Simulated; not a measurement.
# Monte Carlo simulation of the spins in RbMnF₃

RbMnF₃ in the cubic space group Pm3̄m, with a = 4.232 Å. Classical Heisenberg spins (768 of them), simulated by Monte Carlo with exchange couplings computed with PBEsol with a Hubbard term (U − J = 4.0 eV on Mn, a chosen value on which the result depends).

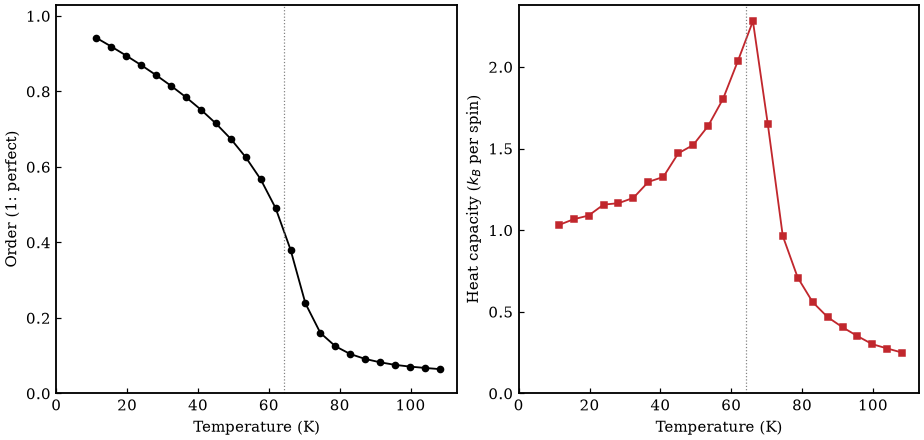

The heat capacity peaks near 64 K, where the antiferromagnetic order breaks down; the grid of temperatures makes this uncertain by some 4 K. Mean-field theory with the same couplings puts the transition at 94 K, about 50 % higher, because it leaves out the fluctuations of neighbouring spins. The measured transition lies at 83 K. Above the peak a little order remains because the simulated piece of crystal is finite, and the scatter of the points is statistical. Towards low temperature the heat capacity tends to one k_B per spin, not to zero: the spins are classical vectors.

Cost of the run (SCF, exchange couplings and bands, from a saved state, PBEsol+U, spin-polarised, RbMnF3, 10 atoms, k-mesh 4×8×8, cutoff 420 eV): 3.8 min of wall time on 8 threads of Arm Neoverse V2, shared host. The earlier runs whose files it reads are not counted.
